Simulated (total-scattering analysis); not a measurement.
# Liquid Al: a peak for each shell of neighbours

The sample is liquid Al at 1240 K, 500 atoms in a periodic box. The method: classical molecular dynamics, MEAM Al-Si-Mg-Cu-Fe potential (Jelinek et al., Phys. Rev. B 85, 245102 (2012)). The density is 2.34 g/cm³. All curves are averages over 5.2 ps.

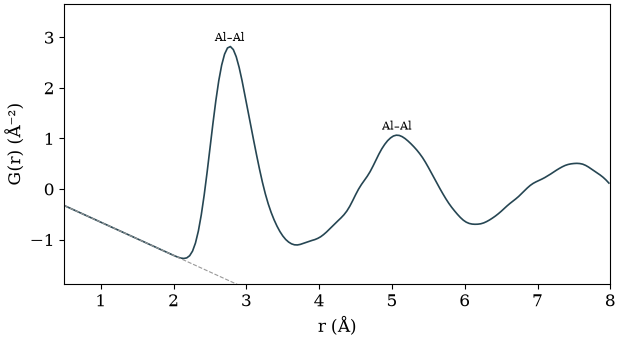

The first peak marks the nearest neighbours, whose g(r) is highest at 2.74 Å; up to the first minimum of g(r), at 3.68 Å, there are 10.8 of them. g(r) is still 0.5 there, so the count depends on where the shell is taken to end. Further peaks are lower, because the order fades with distance. The dashed line is −4πρ₀r, with 0.0522 atoms per Å³; G(r) runs along it at small r, where there are no pairs. The curve includes the broadening of a measurement up to Q = 30 Å⁻¹ with a Lorch window.

Values given without a source come from calculations.

Run time: 6.7 min on 1 thread of AMD EPYC 9R14 (Zen 4), shared host (LAMMPS, dynamics of 58001 steps in all, Al, 500 atoms).
